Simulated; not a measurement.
# Run report: Pt, single-point calculation

The run: single-point calculation of Pt (P6₃/mmc, 8 atoms in the cell). Method and program: DFT r2SCAN, scalar-relativistic, plane waves, PAW, no spin polarisation.

The structure derives from a Materials Project entry. It belongs to a series of runs on one base structure; here: the relaxed cell repeated 4 times. Figures and captions count atoms from 1; the log counts them from 0 in places.

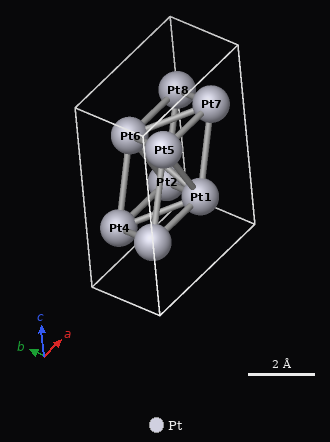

Figure 1. The structure as given in the input (ball-and-stick view of the cell of the calculation, seen slightly off an axis; atoms are numbered from 1 in the order of the input). An atom can appear more than once, as a periodic image. Near neighbours in the periodic cell (some may lie outside the picture): Pt has 12 Pt at 2.73 to 2.86 Å.

Input:
```yaml
crystal:
  lattice:
    - [5.4659386318, 0.0, 0.0]
    - [2.7329693159, -4.7336417107, 0.0]
    - [2.7329693159, 0.0, -4.7653532592]
  atoms:
    - { symbol: Pt, position: [0.7083333333, 0.3333333333, 0.25] }
    - { symbol: Pt, position: [0.7083333333, 0.8333333333, 0.25] }
    - { symbol: Pt, position: [0.2083333333, 0.3333333333, 0.25] }
    - { symbol: Pt, position: [0.2083333333, 0.8333333333, 0.25] }
    - { symbol: Pt, position: [0.2916666667, 0.1666666667, 0.75] }
    - { symbol: Pt, position: [0.2916666667, 0.6666666667, 0.75] }
    - { symbol: Pt, position: [0.7916666667, 0.1666666667, 0.75] }
    - { symbol: Pt, position: [0.7916666667, 0.6666666667, 0.75] }
basis:
  ecutwfc: 500
kpoints:
  mp_grid: { grid: [8, 8, 8] }
hamiltonian:
  xc: r2scan
scf:
  occupations: { method: gaussian, width: 0.15 }
output:
  forces: true
  stress: true
  eigenvalues: true
```

Machine: 2 threads of Intel Xeon @ 2.50GHz (Skylake/Cascade Lake), 189 GiB of memory available, shared host.

Launched with:
```bash
dft run input.yaml --threads 2 --pin off --max-ram 5120MiB --backend cpu --events-out ev --progress --plain --runs-dir out
```

What the program printed:
```
Engine: dft, x86_64-unknown-linux-gnu
Pseudopotentials: kind: paw
Pseudopotential: Pt, paw, valence charge 18, recommended cutoff 500 eV (meta_gga), Pt.paw
Functional definition: r2SCAN
  parameter k0 = 0.174
  parameter k1 = 0.065
  parameter a1 = 4.9479
  exchange = r2scan_x(k0 = k0, k1 = k1, a1 = a1)
  correlation = r2scan_c
Crystal: 8 atoms, lattice volume = 123.298 Å³
Basis set: ecut = 500 eV, 3097 PW (Γ), exchange–correlation on 160×160×180 points (64 copies of the dense FFT grid, shifted against one another)
Bands: 87, of which v1, the nominal top of the filled ones, is band 72 counted from 1 (71 counted from 0)
Symmetry: 32 space group operations
Space group: P63/mmc (ITA 194), of the structure as read, at distance tolerance 5.0e-5 Å
k-points: 95 of 512
Non-local potential: Pt, projectors of the file, l = 0: 3, l = 1: 2, l = 2: 2, l = 3: 1
PAW form: soft (Blöchl's): semilocal exchange-correlation on the pseudo side does not see the compensation charge
PAW frozen core: Pt, regenerated for the run's functional (the file was generated under x = pbe(κ = 0.804, μ = 0.2195149727645171), c = pbe(β = 0.06672455060314922))
PAW one-centre angular grid: Pt, 590 points (default); XC on 160 Gauss nodes
Initial density: superposition of atomic densities (neutral atoms: chi_scale 0, normalization atom), corrected by the library's trained network
Initial wavefunctions: pseudopotential atomic-orbital guess
Functional: x = r2scan, c = r2scan; τ floored in thin density (d = 2e-4 eV/Å³)
SCF iter   1: F=—  HF=-100293.846964 eV  |F-HF|=—  |Δ(HF+E_count)|=         —  Δρ=1.56e-2  dr2=1.99e-1  dr2_τ=8.84e-2  ethr=1.77e-3  ⟨swp⟩=5.3  Hψ=28237  notcnv=0  defer=124
preconditioner: auto → Kerker (q_TF=auto, 2.800 Å⁻¹)  [metal: Δε(μ)=0.012 eV  Ē_g=9.021 eV  σ=0.150 eV  W_gap=0.05  n_scr=46 (ndim 8)  ℏωp=29.9 eV  f_vac=0.000  D(μ)=12.52/eV (n_scr^D=166)]
SCF iter   2: F=—  HF=-100293.870186 eV  |F-HF|=—  |Δ(HF+E_count)|=   2.32e-2  Δρ=7.49e-3  dr2=3.71e-2  dr2_τ=5.60e-3  ethr=1.38e-4  ⟨swp⟩=2.0  Hψ=12255  notcnv=0  defer=146
SCF iter   3: F=—  HF=-100293.872517 eV  |F-HF|=—  |Δ(HF+E_count)|=   2.33e-3  Δρ=1.78e-3  dr2=1.92e-3  dr2_τ=9.97e-5  ethr=2.57e-5  ⟨swp⟩=2.0  Hψ=11359  notcnv=0  defer=146
SCF iter   4: F=—  HF=-100293.873456 eV  |F-HF|=—  |Δ(HF+E_count)|=   9.39e-4  Δρ=3.46e-4  dr2=8.44e-5  dr2_τ=1.22e-5  ethr=1.34e-6  ⟨swp⟩=2.0  Hψ=11439  notcnv=0  defer=146
SCF iter   5: F=—  HF=-100293.873833 eV  |F-HF|=—  |Δ(HF+E_count)|=   3.78e-4  Δρ=1.07e-4  dr2=1.17e-5  dr2_τ=6.54e-7  ethr=5.86e-8  ⟨swp⟩=2.2  Hψ=12583  notcnv=0  defer=146
SCF iter   6: F=—  HF=-100293.873852 eV  |F-HF|=—  |Δ(HF+E_count)|=   1.90e-5  Δρ=2.23e-5  dr2=2.54e-7  dr2_τ=8.94e-8  ethr=8.12e-9  ⟨swp⟩=2.0  Hψ=11486  notcnv=0  defer=146
SCF iter   7: F=-100293.873853 eV  HF=-100293.873853 eV  |F-HF|=4.78e-8  |Δ(HF+E_count)|=   7.24e-7  Δρ=7.12e-6  dr2=5.11e-8  dr2_τ=2.36e-9  ethr=6.94e-11  ⟨swp⟩=8.6  Hψ=33210  notcnv=0
SCF 1 converged in 7 iterations: F = -100293.873853 eV  dr2 = 5.11e-8
  greatest PAW one-centre occupation: 1.000 electrons in one spin orbital (limit 2), on the Pt atom at site 7 (counted from 0), in its partial waves of l = 0
SCF converged after 7 iterations
Free energy (F): -100293.873853 eV
Harris-Foulkes:  -100293.873853 eV  (|F-HF|=4.78e-8)
Internal energy: -100293.732506 eV  (E = F + TS)
E sigma→0 (E₀):  -100293.803179 eV
Entropy (-TS):   -0.141347 eV (-17.668 meV/atom)
Fermi energy:    22.439658 eV
--- Per-component energies (eV) ---
  E_band       = -1256.327828
  E_kinetic    = 5103.358918
  E_local      = -11986.922877  (includes V_loc(G=0)·N_el)
  E_nonlocal   = 1617.058924
  E_hartree    = 4459.874619
  E_xc         = -2001.046998
  E_vxc        = -2700.336757  (∫ρ·V_xc dr)
  E_paw        = -75839.367620  (= ΣΔE_a)
  E_vpaw       = -2381.748493  (= ΣTr[D̂ρ^β])
  E_aug_tail   = 0.001226  (compensation charges beyond the density's cutoff)
  E_vtau       = 172.495182  (kinetic-family band-sum trace: ∫τ·v_τ [+ j·A + Jᵃ·Aᵃ] dr)
  E_ewald      = -21644.836743
  E_core_change = -1.851956  (= ΣΔE_core)
  E_smearing   = -0.141347  (= −TS)
  E_closure    = 0.000000  (closes the sum)
  Σ components = -100293.873853   (vs F -100293.873853, Δ=0.00e0)
--- Forces (eV/Å), atoms counted from 1 ---
  atom   1  Pt     0.00000000     0.00969662     0.00000000
  atom   2  Pt     0.00000000     0.00969662     0.00000000
  atom   3  Pt     0.00000000     0.00969662     0.00000000
  atom   4  Pt     0.00000000     0.00969662    -0.00000000
  atom   5  Pt    -0.00000000    -0.00969662     0.00000000
  atom   6  Pt     0.00000000    -0.00969662     0.00000000
  atom   7  Pt     0.00000000    -0.00969662     0.00000000
  atom   8  Pt     0.00000000    -0.00969662    -0.00000000
  max |Σ_I F_I| component: 3.47e-18 eV/Å
--- Stress (GPa, compression-positive) ---
        0.356256      -0.000000       0.000000
       -0.000000       0.352058       0.000000
       -0.000000       0.000000      -0.358878
  P = ⅓ Tr σ = 0.1165 GPa (1.165 kbar)
--- Band table (eV; the first three rows and the last of 95) ---
  k-point 0: bands = ["-77.9962", "-77.9721", "-77.9568", "-77.9528", "-77.9528", "-77.9528", "-77.9528", "-77.9489", "-31.9134", "-31.9082", "-31.9082", "-31.9082", "-31.9082", "-31.8633", "-31.7074", "-31.5842", "-31.5466", "-31.5466", "-31.5466", "-31.5466", "-31.5197", "-31.5090", "-31.4573", "-31.4572", "-31.4369", "-31.4369", "-31.4369", "-31.4369", "-31.4116", "-31.4114", "-31.3950", "-31.3233", "12.2403", "14.8954", "15.4569", "15.4569", "15.4569", "15.4569", "15.5511", "15.6684", "16.3507", "16.8362", "16.8362", "16.8362", "16.8362", "18.1816", "18.7529", "18.7530", "18.7698", "19.0697", "19.1342", "19.1343", "19.3069", "19.7761", "20.4623", "20.4623", "20.4623", "20.4623", "20.4752", "20.4754", "21.5658", "21.5658", "21.5658", "21.5658", "21.7831", "22.1507", "22.1508", "22.3699", "22.7895", "22.9101", "22.9101", "22.9101", "22.9101", "23.0002", "24.3082", "24.3082", "24.3082", "24.3082", "24.9458", "26.5302", "27.4942", "29.5017", "29.5017", "29.5017", "29.5017", "30.2647", "31.8262"]
  k-point 1: bands = ["-77.9953", "-77.9730", "-77.9565", "-77.9544", "-77.9544", "-77.9513", "-77.9513", "-77.9492", "-31.9155", "-31.9155", "-31.9147", "-31.8954", "-31.8954", "-31.8680", "-31.6931", "-31.5814", "-31.5610", "-31.5610", "-31.5322", "-31.5322", "-31.5119", "-31.5117", "-31.4632", "-31.4632", "-31.4556", "-31.4554", "-31.4164", "-31.4164", "-31.4133", "-31.4131", "-31.3968", "-31.3383", "12.3809", "14.8799", "15.3114", "15.3114", "15.5010", "15.5832", "15.6277", "15.6277", "16.5810", "16.8985", "16.8985", "16.9123", "16.9123", "18.1192", "18.1490", "18.7326", "18.7326", "19.0941", "19.0941", "19.1650", "19.3961", "19.8897", "19.8897", "20.5180", "20.5180", "20.5653", "20.5782", "20.5784", "21.1024", "21.1024", "21.1229", "22.1210", "22.1211", "22.1865", "22.5373", "22.5373", "22.8080", "22.8737", "22.8737", "22.9451", "22.9451", "22.9935", "23.3435", "23.3435", "24.6865", "25.2847", "25.2847", "26.4036", "28.4079", "29.5870", "29.5870", "29.6420", "29.6420", "30.1317", "30.9196"]
  k-point 2: bands = ["-77.9927", "-77.9756", "-77.9556", "-77.9556", "-77.9556", "-77.9500", "-77.9500", "-77.9500", "-31.9168", "-31.9168", "-31.9167", "-31.8804", "-31.8804", "-31.8802", "-31.6522", "-31.5732", "-31.5731", "-31.5731", "-31.5201", "-31.5200", "-31.5200", "-31.4905", "-31.4905", "-31.4905", "-31.4507", "-31.4505", "-31.4183", "-31.4181", "-31.4033", "-31.4033", "-31.4033", "-31.3807", "12.7836", "14.7966", "15.3237", "15.3237", "15.3237", "15.6471", "15.6472", "15.6472", "16.8591", "16.8591", "16.8591", "17.3486", "17.3486", "17.3486", "18.0783", "18.7004", "18.7004", "18.9909", "18.9909", "19.4449", "19.4450", "19.4450", "19.7615", "19.7615", "19.7615", "19.8851", "20.8453", "20.8454", "21.7184", "21.7185", "21.7185", "21.7513", "21.7513", "21.7514", "22.0197", "22.0198", "22.8392", "22.8392", "22.8392", "22.9742", "22.9742", "22.9742", "23.9626", "23.9626", "23.9626", "25.9985", "25.9985", "25.9988", "29.8393", "29.8395", "29.8395", "30.0849", "30.0849", "30.0849", "30.4210"]
  k-point 94: bands = ["-77.9718", "-77.9718", "-77.9676", "-77.9676", "-77.9537", "-77.9537", "-77.9496", "-77.9496", "-31.8266", "-31.8266", "-31.7704", "-31.7704", "-31.7400", "-31.7400", "-31.6986", "-31.6986", "-31.6353", "-31.6353", "-31.5821", "-31.5821", "-31.5692", "-31.5692", "-31.5130", "-31.5130", "-31.4926", "-31.4926", "-31.4617", "-31.4617", "-31.4214", "-31.4214", "-31.3617", "-31.3617", "15.4863", "15.4863", "15.5265", "15.5265", "16.5223", "16.5223", "16.6899", "16.6899", "17.1653", "17.1653", "17.5713", "17.5713", "17.6368", "17.6368", "17.8543", "17.8543", "18.2705", "18.2705", "18.5692", "18.5692", "18.6461", "18.6461", "18.7890", "18.7890", "19.6493", "19.6493", "19.9422", "19.9422", "20.0814", "20.0814", "20.2022", "20.2022", "21.4013", "21.4013", "21.7379", "21.7379", "22.0276", "22.0276", "22.1467", "22.1467", "22.3106", "22.3106", "22.4426", "22.4426", "27.8296", "27.8296", "28.3401", "28.3401", "29.6738", "29.6738", "29.6824", "29.6824", "32.9749", "32.9749", "33.2469"]
```

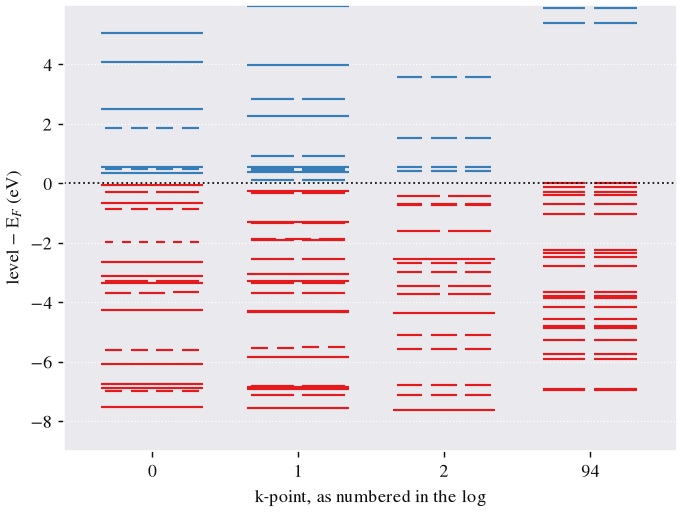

Figure 2. Kohn–Sham levels near the Fermi level (dotted) at the few k-points that the log prints; levels within 0.02 eV of each other stand side by side. The system is metallic on the full mesh.

Summary:

```tsv
quantity	value
outcome	converged
space group (tolerance 0.01 Å)	P6₃/mmc (194)
electrons treated	144
free energy	−100293.8739 eV
Fermi energy	22.440 eV
gap on the k-point mesh	none (metallic)
pressure	0.12 GPa
largest force (length of the vector)	0.010 eV/Å
wall time	79 s (CPU time 2.5 min)
peak memory	1.3 GiB
```

Spin–orbit coupling is left out, which matters for Pt.
